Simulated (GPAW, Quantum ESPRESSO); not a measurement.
A computed O K-edge spectrum of one site in a crystal of K, O and Ta, with its zero at a photon energy of about 524.7 eV (raw 533.5 eV, less 8.8 eV of added terms; LDA puts this hole about 4 eV below PBE, itself good to a few eV). Method: Quantum ESPRESSO XSpectra, LDA, full core hole (charged cell) in a small cell, dipole transitions, broadening that rises with energy, without spin-orbit coupling.

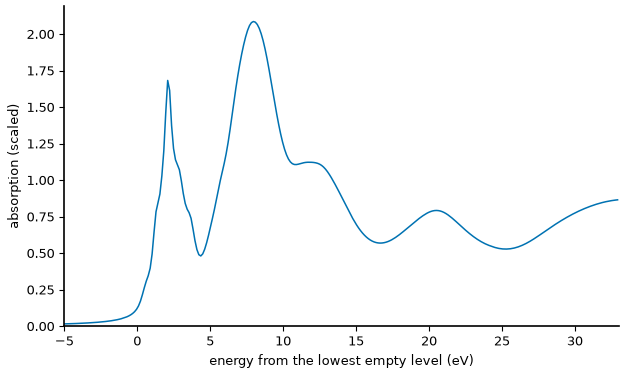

Energy from the lowest empty level; intensity scaled to a mean of 1 over the first 20 eV.

**Question.** Which coordination does this site have?

A K edge sees empty p states; the first features are O p mixed into the empty d states of the Ta neighbours, and the broad ones above probably into the cations' higher empty bands. It is atom 3 of KTaO3 (Pm-3m), with 2 Ta at 1.99 Å (linear, site symmetry 4/mmm). Its main maxima below 24 eV lie at 2.1 eV (1.68), 8.0 eV (2.09) and 20.5 eV (0.79). A near-edge spectrum doesn't fix the structure by itself; it is matched against candidates. The holes are only 5.6 Å apart, so the shape is probably not converged with cell size; no larger cell was run here. Lifetime broadening is put in by hand, and intensities beyond about 20 eV depend on it and on the partial waves; weight that the partial waves miss at high energy is lost. The structure is a published determination, not relaxed.

Measured cost of the runs behind these results (LDA, KTaO3, cutoff 50 Ry), on shared hosts:

| program | run | atoms | k-mesh | core hole | hardware | wall time |
| --- | --- | --- | --- | --- | --- | --- |
| Quantum ESPRESSO's pw.x | SCF | 5 | 7×7×7 | – | 4 MPI ranks of Intel Xeon Platinum 8488C (Sapphire Rapids) | 13 s |
| Quantum ESPRESSO's pw.x | SCF | 10 | 5×5×5 | FCH | 4 MPI ranks of Intel Xeon Platinum 8488C (Sapphire Rapids) | 38 s |
| Quantum ESPRESSO's xspectra.x | a stored spectrum broadened anew | 10 | 6×6×6 | FCH | 1 thread of Intel Xeon Platinum 8488C (Sapphire Rapids) | 5.7 s |

Each time is that of one step. Some steps read the files of earlier runs, which need not all be listed here.

[Hosts, paths, dates, database ids (printed as entryN), source tags and the programs' standing remarks are cut or masked in the printed files.]

[Lists of maxima count a maximum above −3 eV only where it reaches 4 % of the highest in the window and stands out from its surroundings by 2 % of it (1.5 % where it reaches 55 %); shoulders and weaker maxima are passed over, and of the rest the first, up to two pre-edge ones and the few strongest are named.]

[This study's Quantum ESPRESSO runs used version 7.5.]
